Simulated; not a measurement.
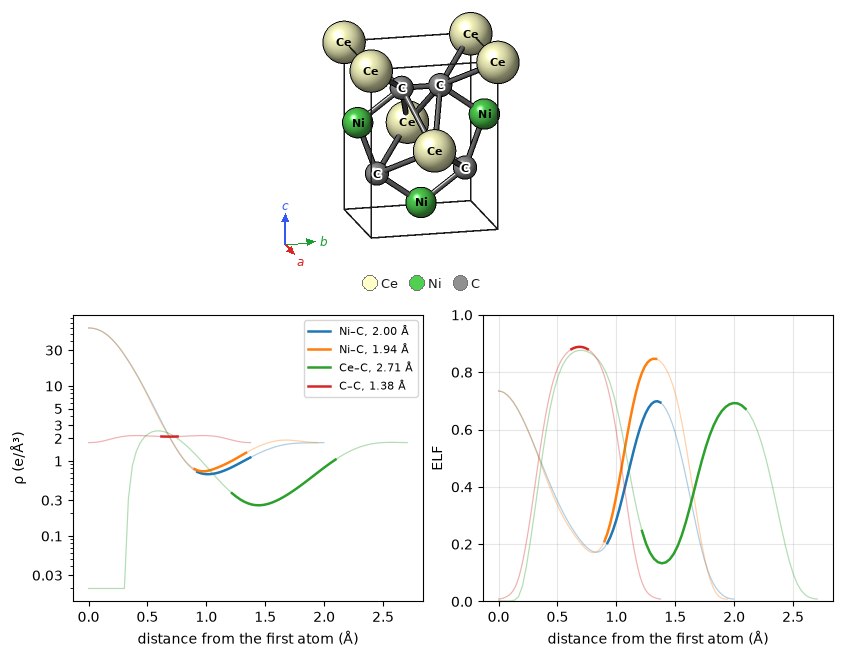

Figure. CeNiC₂. Valence charge density (pseudo) and electron localisation function along straight lines between neighbouring atoms. Thin, pale parts lie inside the atomic spheres. The structure is drawn too.

Space group Amm2; a structure from a database of computed crystals, not necessarily the ambient phase; the SCF solution may not be the lowest one; no Hubbard U on the f states and no spin–orbit coupling; spin-polarised.

Theory: Kohn-Sham DFT of a periodic cell, BLYP with D3(BJ), built-in PAW.

The density is the valence pseudo-density of a PAW calculation; it isn't the true density close to the nuclei.

```
Ce Ni C
1.0
     3.80547    0.00000    0.00000
     0.00000    4.52009    0.00000
     0.00000    0.00000    6.03907
Ce Ni C
2 2 4
Direct
  0.00000 0.50000 0.49221
  0.00000 0.00000 0.99221
  0.50000 0.50000 0.10014
  0.50000 0.00000 0.60014
  0.50000 0.84790 0.28963
  0.50000 0.34790 0.78963
  0.50000 0.15210 0.28963
  0.50000 0.65210 0.78963
```

Question: What can be read from the curves?

Answer: Ni–C (2.00 Å): the density is about 0.67 e/Å³ at the midpoint; the ELF peaks at about 0.70 in the valence shell of C, 0.6 Å from its nucleus, and is about 0.30 at the midpoint.
Ni–C (1.94 Å): ρ is about 0.73 e/Å³ halfway; the ELF peaks at about 0.85 in the valence shell of C, 0.6 Å from its nucleus, and is about 0.30 at the midpoint.
Ce–C (2.71 Å): ρ at the midpoint is about 0.27 e/Å³; the ELF peaks at about 0.70 in the valence shell of C, 0.7 Å from its nucleus, and drops to about 0.15 between the two atoms (no localised pair shows between them).
C–C (1.38 Å): ρ is about 2.1 e/Å³ halfway; the ELF peaks at about 0.90 between the atoms.

The BLYP+D3(BJ) cell relaxation behind this (4 atoms in its input) took 49 s of wall time on 2 threads of AMD EPYC 9R45 (Zen 5), with a peak memory of 0.62 GiB. The command was `dft run input.yaml --threads 2 --pin off --max-ram 5632MiB --backend cpu --events-out ev --progress --plain --runs-dir out`. The host was shared, and the program was a development build.
